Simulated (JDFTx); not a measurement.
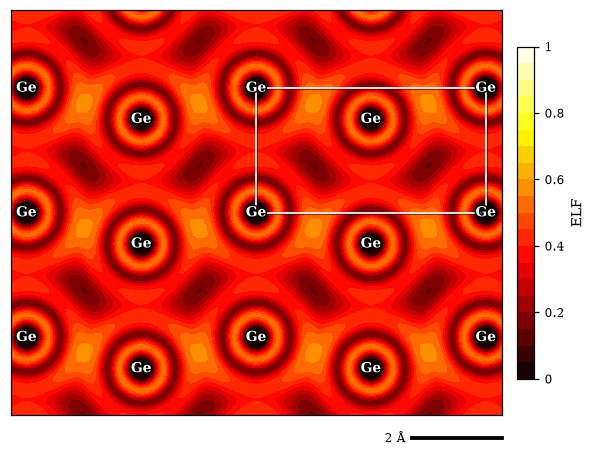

Figure. Ge. Electron localisation function on the (010) plane of the conventional cell.

Space group I4₁/amd; a structure from a database of computed crystals, not necessarily the ambient phase.

Method: JDFTx 1.7.0 (patched build), Kohn-Sham DFT of a periodic cell, GLLB-SC, PseudoDojo-SR-PBE-0.5-standard.

```
Ge
1.0
     5.14898    0.00000    0.00000
     0.00000    5.14898    0.00000
     0.00000    0.00000    2.79483
Ge
4
Direct
  0.00000 0.00000 0.50000
  0.50000 0.50000 0.00000
  0.50000 0.00000 0.25000
  0.00000 0.50000 0.75000
```

Question: Describe what can be read from this map.

Answer: The plane passes through Ge nuclei.
Ge–Ge (2.67 Å): the ELF reaches about 0.55 near the midpoint.
Ge–Ge (2.79 Å): the ELF is about 0.40 at the midpoint.

The GLLB-SC single point behind this (2 atoms in its input) needed 11 min (wall time) on one thread of Arm Neoverse V1. Command: `jdftx -c 1 -i Ge.in -o Ge.out`. The host was shared, so the time is rough.
